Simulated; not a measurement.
**Run report: LuGa2Pd, single-point calculation**

The run: single-point calculation of LuGa2Pd (Cmcm, 8 atoms in the cell). Method and program: DFT PBEsol, scalar-relativistic, plane waves, PAW, no spin polarisation.

The structure derives from a Materials Project entry. Figures and captions count atoms from 1; the log counts them from 0 in places.

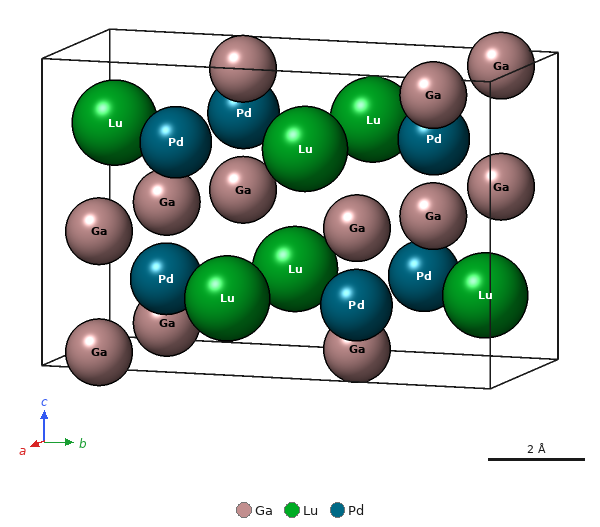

The input geometry (spheres-only view of the cell 2 times as large as that of the calculation, set on its symmetry axes, seen slightly off an axis). An atom can appear more than once, as a periodic image.

Summary

```json
{"quantity": "outcome", "value": "converged"}
{"quantity": "space group (tolerance 0.01 Å)", "value": "Cmcm (63)"}
{"quantity": "electrons treated", "value": "138"}
{"quantity": "free energy", "value": "−58015.4484 eV"}
{"quantity": "Fermi energy", "value": "15.125 eV"}
{"quantity": "gap on the k-point mesh", "value": "none (metallic)"}
{"quantity": "pressure", "value": "−2.94 GPa"}
{"quantity": "largest force (length of the vector)", "value": "0.107 eV/Å"}
{"quantity": "hardware", "value": "8 threads of Arm Neoverse V2, 24 GiB of memory available, shared host"}
{"quantity": "wall time", "value": "2.7 s (CPU time 16 s)"}
{"quantity": "peak memory", "value": "0.91 GiB"}
```

Input
```yaml
crystal:
  lattice:
    - [2.17991466, -4.98777934, 0.0]
    - [2.17991466, 4.98777934, 0.0]
    - [0.0, 0.0, 6.53121858]
  atoms:
    - { symbol: Ga, position: [0.87292898, 0.12707102, 0.44708883] }
    - { symbol: Ga, position: [0.12707102, 0.87292898, 0.55291117] }
    - { symbol: Ga, position: [0.87292898, 0.12707102, 0.05291117] }
    - { symbol: Ga, position: [0.12707102, 0.87292898, 0.94708883] }
    - { symbol: Lu, position: [0.586774965, 0.413225035, 0.25] }
    - { symbol: Lu, position: [0.413225035, 0.586774965, 0.75] }
    - { symbol: Pd, position: [0.29846258, 0.70153742, 0.25] }
    - { symbol: Pd, position: [0.70153742, 0.29846258, 0.75] }
basis:
  ecutwfc: 420
kpoints:
  mp_grid: { grid: [4, 4, 4] }
hamiltonian:
  xc: pbesol
scf:
  occupations: { method: gaussian, width: 0.1 }
output:
  forces: true
  stress: true
  eigenvalues: true
```

Run as:
```bash
dft run input.yaml --threads 8 --pin off --max-ram 14336MiB --backend cpu --events-out ev --progress --plain --runs-dir out
```

Log
```
Engine: dft, aarch64-unknown-linux-gnu
Pseudopotentials: kind: paw
Pseudopotential: Ga, paw, valence charge 13, recommended cutoff 420 eV (normal), Ga.paw
Pseudopotential: Lu, paw, valence charge 25, recommended cutoff 420 eV (normal), Lu.paw
Pseudopotential: Pd, paw, valence charge 18, recommended cutoff 420 eV (normal), Pd.paw
Functional definition: PBEsol
  exchange = pbesol_x
  correlation = pbesol_c
Crystal: 8 atoms, lattice volume = 142.027 Å³
Basis set: ecut = 420 eV, 2775 PW (Γ), exchange–correlation on 80×80×90 points (8 copies of the dense FFT grid, shifted against one another)
Bands: 83, of which v1, the nominal top of the filled ones, is band 69 counted from 1 (68 counted from 0)
Symmetry: 8 space group operations
Space group: Cmcm (ITA 63), of the structure as read, at distance tolerance 5.2e-5 Å
k-points: 21 of 64
Non-local potential: Ga, projectors of the file, l = 0: 2, l = 1: 2, l = 2: 3, l = 3: 1
Non-local potential: Lu, projectors of the file, l = 0: 3, l = 1: 2, l = 2: 2, l = 3: 3
Non-local potential: Pd, projectors of the file, l = 0: 2, l = 1: 2, l = 2: 2, l = 3: 1
PAW form: soft (Blöchl's): semilocal exchange-correlation on the pseudo side does not see the compensation charge
PAW frozen core: Ga, regenerated for the run's functional, and the local potential with it (the file was generated under x = pbe(κ = 0.804, μ = 0.2195149727645171), c = pbe(β = 0.06672455060314922))
PAW frozen core: Lu, regenerated for the run's functional, and the local potential with it (the file was generated under x = pbe(κ = 0.804, μ = 0.2195149727645171), c = pbe(β = 0.06672455060314922))
PAW frozen core: Pd, regenerated for the run's functional, and the local potential with it (the file was generated under x = pbe(κ = 0.804, μ = 0.2195149727645171), c = pbe(β = 0.06672455060314922))
PAW one-centre angular grid: Ga, 590 points (default); XC on 64 Gauss nodes
PAW one-centre angular grid: Lu, 590 points (default); XC on 64 Gauss nodes
PAW one-centre angular grid: Pd, 590 points (default); XC on 64 Gauss nodes
Initial density: superposition of atomic densities (neutral atoms: chi_scale 0, normalization atom), corrected by the library's trained network
Initial wavefunctions: pseudopotential atomic-orbital guess
Functional: x = pbesol(κ = 0.804, μ = 0.12345679012345678), c = pbesol(β = 0.046)
SCF iter   1: F=—  HF=-58015.465283 eV  |F-HF|=—  |Δ(HF+E_count)|=         —  Δρ=5.70e-3  dr2=4.51e-2  ethr=1.77e-3  ⟨swp⟩=6.1  Hψ=7153  notcnv=0  defer=14
preconditioner: auto → Kerker (q_TF=auto, 2.715 Å⁻¹)  [metal: Δε(μ)=0.117 eV  Ē_g=13.566 eV  σ=0.100 eV  W_gap=0.47  n_scr=52 (ndim 8)  ℏωp=33.8 eV  f_vac=0.000  D(μ)=2.34/eV (n_scr^D=12)]
SCF iter   2: F=—  HF=-58015.449403 eV  |F-HF|=—  |Δ(HF+E_count)|=   1.59e-2  Δρ=2.30e-3  dr2=7.80e-3  ethr=3.26e-5  ⟨swp⟩=2.1  Hψ=3460  notcnv=0  defer=30
SCF iter   3: F=—  HF=-58015.448716 eV  |F-HF|=—  |Δ(HF+E_count)|=   6.87e-4  Δρ=8.11e-4  dr2=1.05e-3  ethr=5.66e-6  ⟨swp⟩=2.0  Hψ=3008  notcnv=0  defer=30
SCF iter   4: F=—  HF=-58015.448454 eV  |F-HF|=—  |Δ(HF+E_count)|=   2.63e-4  Δρ=5.27e-4  dr2=4.43e-4  ethr=7.63e-7  ⟨swp⟩=3.0  Hψ=3395  notcnv=0  defer=30
SCF iter   5: F=—  HF=-58015.448335 eV  |F-HF|=—  |Δ(HF+E_count)|=   1.18e-4  Δρ=2.59e-4  dr2=1.57e-4  ethr=3.21e-7  ⟨swp⟩=2.4  Hψ=3141  notcnv=0  defer=30
SCF iter   6: F=—  HF=-58015.448278 eV  |F-HF|=—  |Δ(HF+E_count)|=   5.74e-5  Δρ=9.44e-5  dr2=2.28e-5  ethr=1.13e-7  ⟨swp⟩=2.0  Hψ=2761  notcnv=0  defer=30
SCF iter   7: F=—  HF=-58015.448400 eV  |F-HF|=—  |Δ(HF+E_count)|=   1.22e-4  Δρ=4.98e-5  dr2=4.08e-6  ethr=1.65e-8  ⟨swp⟩=2.1  Hψ=3005  notcnv=0  defer=30
SCF iter   8: F=—  HF=-58015.448398 eV  |F-HF|=—  |Δ(HF+E_count)|=   1.65e-6  Δρ=1.26e-5  dr2=3.16e-7  ethr=2.96e-9  ⟨swp⟩=3.0  Hψ=3330  notcnv=0  defer=30
SCF iter   9: F=-58015.448398 eV  HF=-58015.448398 eV  |F-HF|=9.59e-9  |Δ(HF+E_count)|=   7.23e-8  Δρ=3.39e-6  dr2=1.66e-8  ethr=7.25e-11  ⟨swp⟩=12.1  Hψ=11710  notcnv=0
SCF 1 converged in 9 iterations: F = -58015.448398 eV  dr2 = 1.66e-8
  greatest PAW one-centre occupation: 0.999 electrons in one spin orbital (limit 2), on the Pd atom at site 7 (counted from 0), in its partial waves of l = 0
```

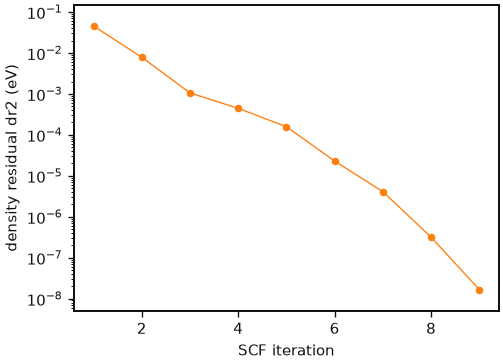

Convergence of the self-consistent field: density residual dr2 against the SCF iteration. The residual falls at every step.

```
SCF converged after 9 iterations
Free energy (F): -58015.448398 eV
Harris-Foulkes:  -58015.448398 eV  (|F-HF|=9.59e-9)
Internal energy: -58015.436482 eV  (E = F + TS)
E sigma→0 (E₀):  -58015.442440 eV
Entropy (-TS):   -0.011915 eV (-1.489 meV/atom)
Fermi energy:    15.124797 eV
--- Per-component energies (eV) ---
  E_band       = -269.527804
  E_kinetic    = 2333.475122
  E_local      = -23313.822241  (includes V_loc(G=0)·N_el)
  E_nonlocal   = 3295.966561
  E_hartree    = 10093.604759
  E_xc         = -1048.795429
  E_vxc        = -1178.148619  (∫ρ·V_xc dr)
  E_paw        = -29671.420987  (= ΣΔE_a)
  E_vpaw       = -1594.208288  (= ΣTr[D̂ρ^β])
  E_aug_tail   = -0.000012  (compensation charges beyond the density's cutoff)
  E_ewald      = -19710.885550
  E_core_change = 6.441295  (= ΣΔE_core)
  E_smearing   = -0.011915  (= −TS)
  E_closure    = 0.000000  (closes the sum)
  Σ components = -58015.448398   (vs F -58015.448398, Δ=0.00e0)
--- Forces (eV/Å), atoms counted from 1 ---
  atom   1  Ga     0.00000000     0.10713488    -0.00789990
  atom   2  Ga     0.00000000    -0.10713488     0.00789990
  atom   3  Ga     0.00000000     0.10713488     0.00789990
  atom   4  Ga     0.00000000    -0.10713488    -0.00789990
  atom   5  Lu    -0.00000000     0.02454039     0.00000000
  atom   6  Lu     0.00000000    -0.02454039     0.00000000
  atom   7  Pd     0.00000000    -0.00899030     0.00000000
  atom   8  Pd    -0.00000000     0.00899030     0.00000000
  max |Σ_I F_I| component: 2.08e-17 eV/Å
--- Stress (GPa, compression-positive) ---
       -3.317061       0.000000       0.000000
        0.000000      -3.408468      -0.000000
        0.000000      -0.000000      -2.088913
  P = ⅓ Tr σ = -2.9381 GPa (-29.381 kbar)
--- Band table (eV; the first three rows and the last of 21) ---
  k-point 0: bands = ["-69.7546", "-69.7546", "-41.0358", "-41.0319", "-35.5126", "-35.5125", "-35.5003", "-35.4994", "-35.4877", "-35.4852", "-11.8190", "-11.7320", "-11.7228", "-11.7178", "-11.7090", "-11.7011", "0.3377", "0.3851", "0.4473", "0.4604", "0.4673", "0.4828", "0.4948", "0.5454", "0.5599", "0.5734", "0.5763", "0.6033", "0.6068", "0.6298", "0.6533", "0.6533", "0.6688", "0.6689", "0.7272", "0.7688", "5.0428", "8.0398", "8.4626", "10.0665", "10.0989", "10.1411", "10.1492", "10.1633", "10.1742", "10.1747", "10.1779", "10.1794", "10.1847", "10.1855", "10.1961", "10.2019", "10.2164", "10.6248", "10.6698", "10.7940", "11.0690", "11.2556", "11.3042", "11.4765", "11.8642", "11.8915", "12.1830", "12.9943", "13.0520", "13.9820", "14.2640", "14.6866", "15.2929", "15.3028", "15.6099", "16.4871", "17.1137", "17.4248", "17.6086", "18.0212", "19.1254", "19.5132", "19.8081", "19.9130", "20.6384", "20.7499", "21.4458"]
  k-point 1: bands = ["-69.7546", "-69.7546", "-41.0352", "-41.0325", "-35.5126", "-35.5126", "-35.5002", "-35.4996", "-35.4873", "-35.4856", "-11.8076", "-11.7440", "-11.7300", "-11.7199", "-11.7010", "-11.6999", "0.3505", "0.3945", "0.4314", "0.4669", "0.4784", "0.4805", "0.4873", "0.5262", "0.5520", "0.5684", "0.5997", "0.6063", "0.6103", "0.6216", "0.6566", "0.6676", "0.6680", "0.6711", "0.7202", "0.7536", "5.2852", "7.0352", "9.1492", "9.9247", "10.1262", "10.1483", "10.1533", "10.1611", "10.1728", "10.1809", "10.1821", "10.1828", "10.1831", "10.1871", "10.1948", "10.2024", "10.2259", "10.3309", "10.7145", "11.1602", "11.1621", "11.2691", "11.5200", "11.6038", "11.6620", "11.8873", "12.4773", "12.9934", "13.0834", "13.9302", "14.0018", "14.1298", "14.8971", "15.6904", "15.9952", "16.9339", "17.1540", "17.8838", "18.0090", "18.0410", "18.2808", "19.0362", "19.5576", "20.3016", "20.3508", "20.6458", "21.4845"]
  k-point 2: bands = ["-69.7546", "-69.7546", "-41.0339", "-41.0339", "-35.5126", "-35.5126", "-35.4999", "-35.4999", "-35.4865", "-35.4865", "-11.7783", "-11.7783", "-11.7250", "-11.7250", "-11.6982", "-11.6982", "0.3796", "0.3796", "0.4485", "0.4485", "0.4796", "0.4796", "0.4975", "0.4975", "0.5608", "0.5608", "0.6111", "0.6111", "0.6133", "0.6133", "0.6633", "0.6633", "0.6782", "0.6782", "0.7239", "0.7239", "5.9829", "5.9829", "9.5866", "9.5866", "10.1537", "10.1537", "10.1548", "10.1548", "10.1748", "10.1748", "10.1822", "10.1822", "10.1921", "10.1921", "10.1990", "10.1990", "10.2493", "10.2493", "10.9057", "10.9057", "11.4009", "11.4009", "11.6703", "11.6703", "11.7127", "11.7127", "12.9651", "12.9651", "13.3209", "13.3209", "14.2701", "14.2701", "14.6432", "14.6432", "16.9688", "16.9688", "17.3242", "17.3242", "18.5322", "18.5322", "19.2741", "19.2741", "19.4363", "19.4363", "19.5857", "19.5857", "21.4713"]
  k-point 20: bands = ["-69.7546", "-69.7546", "-41.0342", "-41.0342", "-35.5118", "-35.5118", "-35.4999", "-35.4999", "-35.4865", "-35.4865", "-11.7834", "-11.7834", "-11.7239", "-11.7239", "-11.7008", "-11.7008", "0.3696", "0.3696", "0.4270", "0.4270", "0.4803", "0.4803", "0.4962", "0.4962", "0.5007", "0.5007", "0.6260", "0.6260", "0.6522", "0.6522", "0.6843", "0.6843", "0.6895", "0.6895", "0.7314", "0.7314", "6.9489", "6.9489", "8.0284", "8.0284", "10.1599", "10.1599", "10.1732", "10.1732", "10.1757", "10.1757", "10.1830", "10.1830", "10.1886", "10.1886", "10.1974", "10.1974", "10.2041", "10.2041", "10.9671", "10.9671", "11.2814", "11.2814", "11.3864", "11.3864", "11.5683", "11.5683", "11.8736", "11.8736", "14.7699", "14.7699", "14.9759", "14.9759", "15.8663", "15.8663", "16.8977", "16.8977", "18.2905", "18.2905", "18.2983", "18.2983", "19.0349", "19.0349", "19.4417", "19.4417", "19.9171", "19.9171", "20.3439"]
```

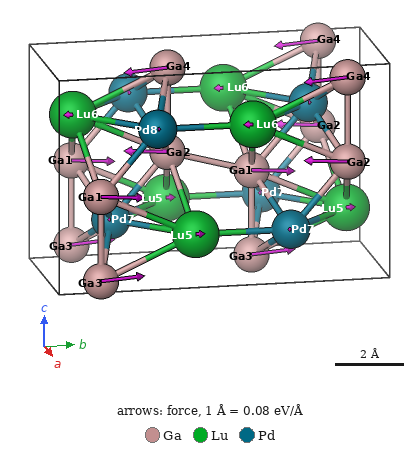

Forces on the atoms as pink arrows (ball-and-stick view of the cell 2 times as large as that of the calculation, set on its symmetry axes, seen slightly off an axis; atoms are numbered from 1 in the order of the input). The largest act on all 4 Ga atoms (0.11 eV/Å). The geometry is not a stationary point of this energy.

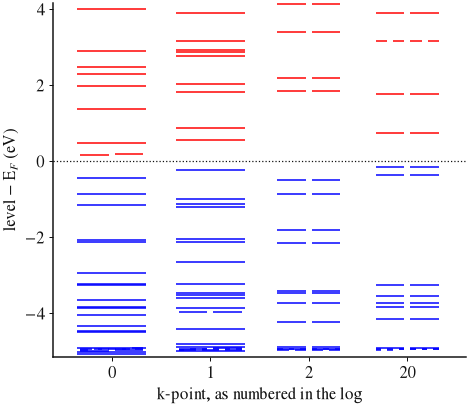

Kohn–Sham levels near the Fermi level (dotted) at the few k-points that the log prints; levels within 0.02 eV of each other stand side by side. The system is metallic on the full mesh.
